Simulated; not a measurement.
# Electron–phonon coupling in SnAs

SnAs (space group Fm3̄m, No. 225); a = 5.812 Å. Computed with PBE: phonons by linear response on 4 × 4 × 4 wavevectors.

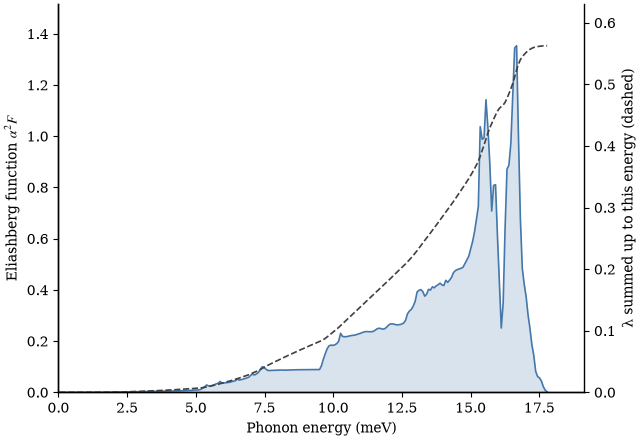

α²F counts the phonons at each energy, weighted by how strongly they scatter electrons at the Fermi level; λ is twice the integral of α²F(ω)/ω. The dashed line ends at λ = 0.56. Phonons under 13.9 meV supply half of it. The logarithmic mean of the phonon energies, weighted by the coupling, is 12.6 meV. With μ* = 0.1 for the Coulomb repulsion the Allen–Dynes formula turns these numbers into a superconducting transition near 3 K, an estimate that depends strongly on λ and μ*.

Measured cost: 2.7 min on 16 threads of Arm Neoverse V2, shared host (DFPT phonons and electron-phonon coupling, PBE, SnAs, 2 atoms, k-mesh 8×8×8, cutoff 1034 eV, q-mesh 4×4×4).
